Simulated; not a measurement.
## CdSe (P6_3mc): ε∞ along x against volume

The cell of CdSe (P6_3mc) is scaled evenly and the response computed anew at each volume, on one mesh. The atoms keep their fractional positions. x, y and z are the Cartesian axes of the input cell.

Cell: a, b, c = 4.300, 4.300, 7.020 Å (primitive vectors), 4 atoms.

Method: PBE, independent particles, k-mesh 6×6×3 with interpolation inside its cells, Gaussian parameter 0.1 eV.

Launch of the response step: `dft run input.yaml --threads 4 --pin off --max-ram 8192MiB --backend cpu --events-out ev --progress --plain --runs-dir out`. The series took 5.5 min in all, on 4 threads of Arm Neoverse V2 (shared host).

| V/V₀ | V (Å³, primitive cell) | ε∞ along x |
| --- | --- | --- |
| 0.94 | 105.67 | 7.648 |
| 0.96 | 107.91 | 7.708 |
| 0.98 | 110.16 | 7.776 |
| 1.00 | 112.41 | 7.854 |
| 1.02 | 114.66 | 7.941 |
| 1.04 | 116.91 | 8.038 |
| 1.06 | 119.15 | ? |

For small changes the quantity should be close to linear in ln V.

Working, on the rows shown:

| x = ln(V/V₀) | y = ε∞ along x |
| --- | --- |
| -0.0618754 | 7.648 |
| -0.040822 | 7.708 |
| -0.0202027 | 7.776 |
| 0 | 7.854 |
| 0.0198026 | 7.941 |
| 0.0392207 | 8.038 |

Means: x̄ = -0.010646, ȳ = 7.8275. Σ(x − x̄)(y − ȳ) = 0.02753, Σ(x − x̄)² = 0.007154. Slope = 0.02753 / 0.007154 = 3.848; intercept = ȳ − slope · x̄ = 7.8685. The line misses the rows shown by up to 0.019, in a bent pattern, so a parabola y = c₀ + c₁x + c₂x² is fitted. The sums Σx = -0.063876765, Σx² = 0.0078335586, Σx³ = -0.00024506967, Σx⁴ = 2.0121541e-05, Σy = 46.965, Σxy = -0.47246652 and Σx²y = 0.060778107 in the three normal equations give c₀ = 7.8543, c₁ = 4.149, c₂ = 13.32; the parabola misses the rows by at most 0.0009.

Task: What does the fit predict for the withheld row, and how well does it do?

Result: At x = 0.058269 the parabola gives y = 8.1413. The run gave 8.144, so the extrapolation is off by 0.0027, 0.6 % of the range in the table.

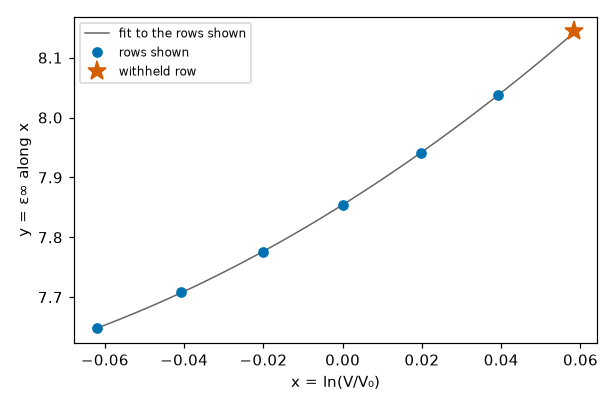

Between the rows on either side of x = 0 the slope is (7.941 − 7.776) / (0.019803 − (-0.020203)) = 4.124. So d ln ε∞/d ln V = +0.53 at V₀: ε∞ falls under slight compression. The cell comes from an older database entry, whose edges can be off by a per cent or so. Excitons are left out and so are local fields; PBE gaps are as a rule too small. Spin-orbit coupling is left out.
